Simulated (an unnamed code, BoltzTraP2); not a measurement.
# How the level of theory moves the band edges of Al2O3 (Corundum)

Aim: how much do the gap and the masses of Al2O3 (Corundum) depend on the level of theory, and what does each level cost?

Main program and level: unnamed code; DFT LDA, scalar-relativistic, plane waves, PAW, in the first sound run; inputs show where later runs differ.

The experiments to compare with:

For Al2O3, alpha (corundum) (high-purity reference sample), “Multi-petahertz electron interference in Cr:Al2O3 solid-state material” (2018, pmc:5906618) quotes earlier work: band gap (optical band gap of host from absorption) 8.7 eV [literature value quoted for a high-purity sample; optical absorption edge, temperature …].

**1. The structure**

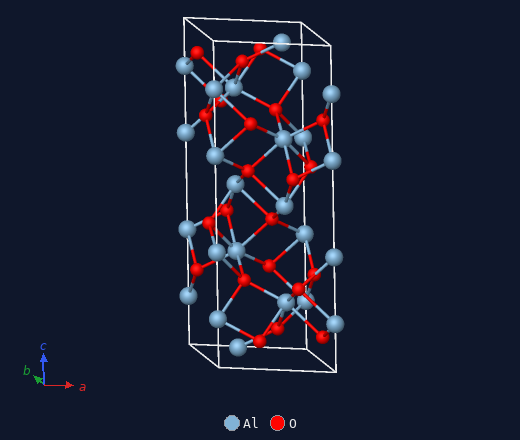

Start, viewed slightly off an axis; aluminium light blue, oxygen red. This picture shows the conventional cell, with its axes. Some periodic images of atoms are drawn too.

**2. Run at the given cell**

The cell keeps its given size, so that the results do not carry the functional's error in volume. The ions relax in it.

The input, input.yaml:

```yaml
crystal:
  lattice:
    - [2.38025, 1.374238, 4.331867]
    - [-2.38025, 1.374238, 4.331867]
    - [0.0, -2.748476, 4.331867]
  atoms:
    - { symbol: Al, position: [0.35216, 0.35216, 0.35216] }
    - { symbol: Al, position: [0.14784, 0.14784, 0.14784] }
    - { symbol: Al, position: [0.64784, 0.64784, 0.64784] }
    - { symbol: Al, position: [0.85216, 0.85216, 0.85216] }
    - { symbol: O, position: [0.55668, 0.94332, 0.25] }
    - { symbol: O, position: [0.25, 0.55668, 0.94332] }
    - { symbol: O, position: [0.94332, 0.25, 0.55668] }
    - { symbol: O, position: [0.44332, 0.05668, 0.75] }
    - { symbol: O, position: [0.75, 0.44332, 0.05668] }
    - { symbol: O, position: [0.05668, 0.75, 0.44332] }
kpoints:
  mp_grid: { grid: [6, 6, 6] }
hamiltonian:
  xc: lda
scf:
  occupations: { method: gaussian, width: 0.02 }
output:
  forces: true
  stress: true
  eigenvalues: true
  populations: true
relax:
  adjacent_minimum: "off"
  f_tol: 0.001
  max_steps: 60
```

The run is started by

```bash
dft run input.yaml --threads 4 --pin off --max-ram 16384MiB --backend cpu --events-out ev --progress --plain --runs-dir out
```

Numbers of over 12 decimals in the logs are rounded to 6 here.

The program printed:

```text
Engine: dft, aarch64-unknown-linux-gnu
Pseudopotentials: kind: paw
Pseudopotential: Al, paw, valence charge 3, recommended cutoff 420 eV (normal), Al.paw
Pseudopotential: O, paw, valence charge 6, recommended cutoff 420 eV (normal), O.paw
Functional definition: SPW92
  exchange = slater_x
  correlation = pw_c
Crystal: 10 atoms, lattice volume = 85.018 Å³
Basis set: ecut = 420 eV, 1653 PW (Γ)
[...]
- { symbol: O, position: [0.75, 0.444357, 0.055643] }
    - { symbol: O, position: [0.055643, 0.75, 0.444357] }
--- Löwdin populations: 10 sites ---
  site symbol       q [e]
     0     Al      1.7469
     1     Al      1.7469
     2     Al      1.7469
     3     Al      1.7469
     4      O      6.7706
     5      O      6.7706
     6      O      6.7706
     7      O      6.7706
     8      O      6.7706
     9      O      6.7706
  spilling = 0.008095 (of n_electrons = 48.000000)
[key lines of the parts left out:]
SCF converged after 3 iterations
Free energy (F): -5399.826875 eV
Fermi energy:    10.464063 eV
P = ⅓ Tr σ = -5.2383 GPa (-52.383 kbar)
```

Run time: 10 s. Hardware: 4 threads of Arm Neoverse N1, shared host; peak memory 0.42 GiB.

No atom moved by 0.005 Å in the relaxation.

This step gave:

```yaml
free_energy: -5399.8269 eV
pressure: -5.238 GPa
energy_per_atom: -539.9827 eV
volume_per_atom: 8.502 Å³
vbm_k: 0, 0, 0
cbm_k: 0, 0, 0
gap_on_the_ground_state_mesh: 6.179 eV
direct_gap_on_the_ground_state_mesh: 6.179 eV
```

**3. Effective masses**

The curvature is taken from levels at small steps around each extremum, in 13 directions and at two step lengths.

The input, input.yaml:

```yaml
crystal:
  lattice:
    - [2.3802500188, 1.3742379891, 4.331867]
    - [-2.3802500188, 1.3742379891, 4.331867]
    - [0.0, -2.7484759782, 4.331867]
  atoms:
    - { symbol: Al, position: [0.3520371643, 0.3520371643, 0.3520371643] }
    - { symbol: Al, position: [0.1479628357, 0.1479628357, 0.1479628357] }
    - { symbol: Al, position: [0.6479628357, 0.6479628357, 0.6479628357] }
    - { symbol: Al, position: [0.8520371643, 0.8520371643, 0.8520371643] }
    - { symbol: O, position: [0.5556425398, 0.9443574602, 0.25] }
    - { symbol: O, position: [0.25, 0.5556425398, 0.9443574602] }
    - { symbol: O, position: [0.9443574602, 0.25, 0.5556425398] }
    - { symbol: O, position: [0.4443574602, 0.0556425398, 0.75] }
    - { symbol: O, position: [0.75, 0.4443574602, 0.0556425398] }
    - { symbol: O, position: [0.0556425398, 0.75, 0.4443574602] }
kpoints:
  mp_grid: { grid: [6, 6, 6] }
hamiltonian:
  xc: lda
scf:
  occupations: { method: gaussian, width: 0.01 }
  n_extra_bands: 16
output:
  eigenvalues: true
  eigenstates:
    kpoints:
      - [0.0, 0.0, 0.0]
      - [0.003030628, -0.003030628, 0.0]
      - [0.001749734, 0.001749734, -0.003499468]
      - [0.005515504, 0.005515504, 0.005515504]
      - [0.003380227, -0.000905729, -0.002474498]
      - [0.000905729, -0.003380227, 0.002474498]
      - [0.006043028, 0.001757073, 0.003900051]
      - [-0.001757073, -0.006043028, -0.003900051]
      [... 151 more points cut here ...]
checkpoint:
  read: start.run
  write: ck
  compress: false
  write_wavefunctions: false
  write_every: 100000
```

The program printed:

```text
[...]
Crystal: 10 atoms, lattice volume = 85.018 Å³
Basis set: ecut = 420 eV, 1653 PW (Γ)
Bands: 40, of which v1, the nominal top of the filled ones, is band 24 counted from 1 (23 counted from 0)
Symmetry: 12 space group operations
[...]
k-points: 32 of 216
[...]
--- Band table (eV; the first three rows and the last of 32) ---
  k-point 0: bands = [... 20 lower, 6.8889, 7.3555, 7.3555, 7.3744, 13.5537, 16.3493, 17.9245, 18.7533, ... 12 higher]
  k-point 1: bands = [... 20 lower, 6.6926, 7.0411, 7.3148, 7.3302, 14.1732, 16.8494, 17.5205, 18.3331, ... 12 higher]
  k-point 2: bands = [... 20 lower, 6.5315, 6.8368, 7.1624, 7.1973, 15.4580, 17.0199, 17.3183, 17.7488, ... 12 higher]
  k-point 31: bands = [... 20 lower, 7.0158, 7.0158, 7.0158, 7.0158, 15.9374, 15.9374, 18.2398, 18.2398, ... 12 higher]
[key lines of the parts left out:]
SCF converged after 2 iterations
Free energy (F): -5399.826875 eV
Fermi energy:    10.464067 eV
```

Run time: 11 s. Hardware: 4 threads; peak memory 0.49 GiB.

Numbers from this step:

```yaml
gap: 6.179 eV
least_direct_gap_at_the_extrema: 6.179 eV
```

Principal masses from central differences at 0.008 and 0.03 1/Å; none where several bands meet, where no mass tensor could be fitted or where the gap at the point is too small for a parabola. Band extrema:

```
      band  point  k1    k2    k3  valleys in the zone  degeneracy  E - E_VBM (eV)  direct gap there (eV)  m1 (m_e)  m2 (m_e)  m3 (m_e)  DOS mass of one valley (m_e)  conductivity mass (m_e)  non-parabolicity (1/eV)
conduction      Γ   0     0     0                    1           1           6.179                  6.179     0.382     0.382     0.411                         0.392                    0.391                        -
   valence      Γ   0     0     0                    1           1               0                  6.179         -         -         -                             -                        -                        -
   valence      F   0  -0.5  -0.5                    3           1          -0.237                  9.634      1.02      3.02      13.2                          3.44                     2.16                        -
```

The refined gap is 6.179 eV, within a few meV of the value on the ground-state mesh.

**4. Ground state, PBE with spin–orbit coupling**

This step: DFT PBE, spin-orbit coupling, plane waves, PAW (unnamed code).

input.yaml, the sections that differ from step 3:

```yaml
hamiltonian:
  xc: pbe
  pseudopotentials: { kind: paw_fr }
scf:
  occupations: { method: gaussian, width: 0.01 }
output:
  forces: true
  stress: true
  eigenvalues: true
  populations: true
magnetization:
  noncollinear: true
  spin_orbit: true
# crystal, kpoints: as in step 3
# checkpoint: removed
```

The program printed:

```text
[...]
non-collinear run that drives no moment, with spin-orbit: no starting moment large enough to seed its density (crystal.atoms[].spin), no starting occupations that ask for one, no magnetisation constraint and no magnetic field, so the semilocal B_xc is pinned to zero
Crystal: 10 atoms, lattice volume = 85.018 Å³
[...]
--- Löwdin populations: 10 sites ---
  site symbol       q [e]
     0     Al      1.7068
     1     Al      1.7068
     2     Al      1.7068
     3     Al      1.7068
     4      O      6.7993
     5      O      6.7993
     6      O      6.7993
     7      O      6.7993
     8      O      6.7993
     9      O      6.7993
  spilling = 0.007857 (of n_electrons = 48.000000)
[key lines of the parts left out:]
SCF converged after 8 iterations
Magnetization: |M| = 0.0000 μB,  M = (+0.0000, +0.0000, +0.0000) μB
Free energy (F): -5569.564552 eV
Fermi energy:    10.852521 eV
P = ⅓ Tr σ = 7.3967 GPa (73.967 kbar)
```

Wall time 20 s (4 threads); peak memory 0.79 GiB.

This step gave:

```yaml
free_energy: -5569.5646 eV
pressure: 7.397 GPa
energy_per_atom: -556.9565 eV
gap_on_the_ground_state_mesh: 6.229 eV
direct_gap_on_the_ground_state_mesh: 6.229 eV
```

Between step 3 and this run (PBE spin-orbit and other band count) the value for the gap on the ground-state mesh moves from 6.18 eV to 6.23 eV.

**5. Effective masses, PBE with spin–orbit coupling**

Edit input.yaml of step 4 so:

```diff
@@ -23,7 +23,16 @@
   occupations: { method: gaussian, width: 0.01 }
+  n_extra_bands: 32
 output:
-  forces: true
-  stress: true
   eigenvalues: true
-  populations: true
+  eigenstates:
+    kpoints:
+      - [0.0, 0.0, 0.0]
+      - [0.003030628, -0.003030628, 0.0]
+      - [0.001749734, 0.001749734, -0.003499468]
+      - [0.005515504, 0.005515504, 0.005515504]
+      - [0.003380227, -0.000905729, -0.002474498]
+      - [0.000905729, -0.003380227, 0.002474498]
+      - [0.006043028, 0.001757073, 0.003900051]
+      - [-0.001757073, -0.006043028, -0.003900051]
+      [... 151 more points cut here ...]
 magnetization:
@@ -31 +40,7 @@
   spin_orbit: true
+checkpoint:
+  read: start.run
+  write: ck
+  compress: false
+  write_wavefunctions: false
+  write_every: 100000
```

The program printed:

```text
[...]
k-point 0: bands = [... 44 lower, 7.7192, 7.7192, 7.7380, 7.7380, 13.9670, 13.9670, 16.8866, 16.8866, ... 28 higher]
  k-point 1: bands = [... 44 lower, 7.6629, 7.6629, 7.6900, 7.6900, 14.5962, 14.5962, 17.3901, 17.3901, ... 28 higher]
  k-point 2: bands = [... 44 lower, 7.5161, 7.5161, 7.5544, 7.5544, 15.9072, 15.9072, 17.5803, 17.5803, ... 28 higher]
  k-point 31: bands = [... 44 lower, 7.3837, 7.3837, 7.3837, 7.3837, 16.4205, 16.4205, 16.4205, 16.4205, ... 28 higher]
[key lines of the parts left out:]
SCF converged after 2 iterations
Magnetization: |M| = 0.0000 μB,  M = (+0.0000, +0.0000, +0.0000) μB
Free energy (F): -5569.564580 eV
Fermi energy:    10.852540 eV
```

It took 2.8 min on 4 threads; peak memory 1.3 GiB; 11 min of CPU time.

Numbers from this step:

- gap: 6.229 eV
- valence splittings: 0.0188, 0.0489 eV below the top, at the valence-band maximum
- least direct gap at the extrema: 6.229 eV

Principal masses from central differences at 0.008 and 0.03 1/Å; none where several bands meet, where no mass tensor could be fitted or where the gap at the point is too small for a parabola; none for the valence maximum, since another band lies close below it and the curvature changes within a few kT or between the two step lengths. Band extrema:

```csv
band,point,k1,k2,k3,valleys in the zone,degeneracy,E - E_VBM (eV),direct gap there (eV),m1 (m_e),m2 (m_e),m3 (m_e),DOS mass of one valley (m_e),conductivity mass (m_e),non-parabolicity (1/eV)
conduction,Γ,0,0,0,1,2,6.229,6.229,0.377,0.377,0.402,0.385,0.385,-
valence,Γ,0,0,0,1,2,0,6.229,-,-,-,-,-,-
valence,F,0,-0.5,-0.5,3,2,-0.2461,9.896,1.04,3.13,13.2,3.5,2.21,-
```

The gap goes from 6.18 eV at the first level to 6.23 eV.

**6. Self-consistent run, BLYP**

This step: DFT BLYP, scalar-relativistic, plane waves, PAW (unnamed code).

input.yaml, the sections that differ from step 5:

```yaml
hamiltonian:
  xc: blyp
scf:
  occupations: { method: gaussian, width: 0.01 }
output:
  forces: true
  stress: true
  eigenvalues: true
  populations: true
# crystal, kpoints: as in step 5
# magnetization: removed
# checkpoint: removed
```

The program printed:

```text
[...]
Crystal: 10 atoms, lattice volume = 85.018 Å³
Basis set: ecut = 420 eV, 1653 PW (Γ), exchange–correlation on 72×72×72 points (8 copies of the dense FFT grid, shifted against one another)
Bands: 34, of which v1, the nominal top of the filled ones, is band 24 counted from 1 (23 counted from 0)
Symmetry: 12 space group operations
[...]
k-points: 32 of 216
[...]
k-point 31: bands = [... 20 lower, 7.6917, 7.6917, 7.6917, 7.6917, 16.9632, 16.9632, 19.3652, 19.3652, ... 6 higher]
--- Löwdin populations: 10 sites ---
  site symbol       q [e]
     0     Al      1.6787
     1     Al      1.6787
     2     Al      1.6787
     3     Al      1.6787
     4      O      6.8202
     5      O      6.8202
     6      O      6.8202
     7      O      6.8202
     8      O      6.8202
     9      O      6.8202
  spilling = 0.007587 (of n_electrons = 48.000000)
[key lines of the parts left out:]
SCF converged after 6 iterations
Free energy (F): -5594.899038 eV
Fermi energy:    11.294661 eV
P = ⅓ Tr σ = 11.3604 GPa (113.604 kbar)
```

It took 3.1 s on 4 threads; peak memory 0.41 GiB.

Numbers from this step:

```
free energy                         : -5594.8990 eV
pressure                            : 11.36 GPa
energy per atom                     : -559.4899 eV
gap on the ground-state mesh        : 6.497 eV
direct gap on the ground-state mesh : 6.497 eV
```

For the gap on the ground-state mesh, step 3 gave 6.18 eV; this run, with BLYP and other band count, gives 6.50 eV.

**7. Curvature at the band edges, BLYP**

Against step 3, at the same geometry, the functional changes.

Edit input.yaml of step 6 so:

```diff
@@ -22,6 +22,21 @@
   occupations: { method: gaussian, width: 0.01 }
+  n_extra_bands: 16
 output:
-  forces: true
-  stress: true
   eigenvalues: true
-  populations: true
+  eigenstates:
+    kpoints:
+      - [0.0, 0.0, 0.0]
+      - [0.003030628, -0.003030628, 0.0]
+      - [0.001749734, 0.001749734, -0.003499468]
+      - [0.005515504, 0.005515504, 0.005515504]
+      - [0.003380227, -0.000905729, -0.002474498]
+      - [0.000905729, -0.003380227, 0.002474498]
+      - [0.006043028, 0.001757073, 0.003900051]
+      - [-0.001757073, -0.006043028, -0.003900051]
+      [... 151 more points cut here ...]
+checkpoint:
+  read: start.run
+  write: ck
+  compress: false
+  write_wavefunctions: false
+  write_every: 100000
```

Total energies of two functionals don't compare.

The program printed:

```text
[...]
Crystal: 10 atoms, lattice volume = 85.018 Å³
Basis set: ecut = 420 eV, 1653 PW (Γ), exchange–correlation on 72×72×72 points (8 copies of the dense FFT grid, shifted against one another)
Bands: 40, of which v1, the nominal top of the filled ones, is band 24 counted from 1 (23 counted from 0)
Symmetry: 12 space group operations
[...]
k-points: 32 of 216
[...]
--- Band table (eV; the first three rows and the last of 32) ---
  k-point 0: bands = [... 20 lower, 7.5758, 8.0219, 8.0219, 8.0464, 14.5430, 17.4835, 18.8986, 19.8877, ... 12 higher]
  k-point 1: bands = [... 20 lower, 7.3912, 7.7239, 7.9834, 8.0020, 15.1508, 17.9655, 18.5316, 19.4363, ... 12 higher]
  k-point 2: bands = [... 20 lower, 7.2295, 7.5246, 7.8401, 7.8737, 16.4359, 18.0707, 18.4073, 18.7792, ... 12 higher]
  k-point 31: bands = [... 20 lower, 7.6917, 7.6917, 7.6917, 7.6917, 16.9632, 16.9632, 19.3652, 19.3652, ... 12 higher]
[key lines of the parts left out:]
SCF converged after 2 iterations
Free energy (F): -5594.899038 eV
Fermi energy:    11.294660 eV
```

The job ended after 11 s (4 threads; peak memory 0.51 GiB).

This step gave:

```
gap                             : 6.497 eV
least direct gap at the extrema : 6.497 eV
```

Principal masses from central differences at 0.008 and 0.03 1/Å; none where several bands meet, where no mass tensor could be fitted or where the gap at the point is too small for a parabola. Band extrema:

```csv
band,point,k1,k2,k3,valleys in the zone,degeneracy,E - E_VBM (eV),direct gap there (eV),m1 (m_e),m2 (m_e),m3 (m_e),DOS mass of one valley (m_e),conductivity mass (m_e),non-parabolicity (1/eV)
conduction,Γ,0,0,0,1,1,6.497,6.497,0.393,0.393,0.419,0.402,0.402,-
valence,Γ,0,0,0,1,1,0,6.497,-,-,-,-,-,-
valence,F,0,-0.5,-0.5,3,1,-0.2326,10.13,1.07,3.32,13.6,3.65,2.29,-
```

The gap goes from 6.18 eV at the first level to 6.50 eV.

**8. Ground state, r2SCAN**

The same cell under r2SCAN, with the cutoff that its files recommend.

This step: DFT r2SCAN, scalar-relativistic, plane waves, PAW (unnamed code).

input.yaml, the sections that differ from step 7:

```yaml
hamiltonian:
  xc: r2scan
scf:
  occupations: { method: gaussian, width: 0.01 }
output:
  forces: true
  stress: true
  eigenvalues: true
  populations: true
# crystal, kpoints: as in step 7
# checkpoint: removed
```

The program printed:

```text
[...]
Crystal: 10 atoms, lattice volume = 85.018 Å³
Basis set: ecut = 500 eV, 2169 PW (Γ), exchange–correlation on 160×160×160 points (64 copies of the dense FFT grid, shifted against one another)
Bands: 34, of which v1, the nominal top of the filled ones, is band 24 counted from 1 (23 counted from 0)
Symmetry: 12 space group operations
[...]
k-points: 32 of 216
[...]
k-point 31: bands = [... 20 lower, 6.9471, 6.9471, 6.9471, 6.9471, 16.9486, 16.9486, 19.5269, 19.5269, ... 6 higher]
--- Löwdin populations: 10 sites ---
  site symbol       q [e]
     0     Al      1.6461
     1     Al      1.6461
     2     Al      1.6461
     3     Al      1.6461
     4      O      6.8370
     5      O      6.8370
     6      O      6.8370
     7      O      6.8370
     8      O      6.8370
     9      O      6.8370
  spilling = 0.008193 (of n_electrons = 48.000000)
[key lines of the parts left out:]
SCF converged after 8 iterations
Free energy (F): -5590.625660 eV
Fermi energy:    10.895109 eV
P = ⅓ Tr σ = -0.1306 GPa (-1.306 kbar)
```

The job ended after 7.9 s (4 threads; peak memory 0.71 GiB).

Numbers from this step:

- free energy: -5590.6257 eV
- pressure: -0.1306 GPa
- energy per atom: -559.0626 eV
- gap on the ground-state mesh: 7.133 eV
- direct gap on the ground-state mesh: 7.133 eV

Against step 6 (now r2SCAN and cutoff 500 eV), the gap on the ground-state mesh goes from 6.50 to 7.13 eV.

(Part 1 of 2 ends here.)

[Launcher and loader lines and one remark on files are left out of these logs.]

[Logs are printed without paths, hosts, clocks, repeated set-up lines and the standing remarks that a program may print on its own settings, such as how far it seeks lower states.]

[Hosts, paths, dates, database ids (printed as entryN), source tags and the programs' standing remarks are cut or masked in the printed files.]
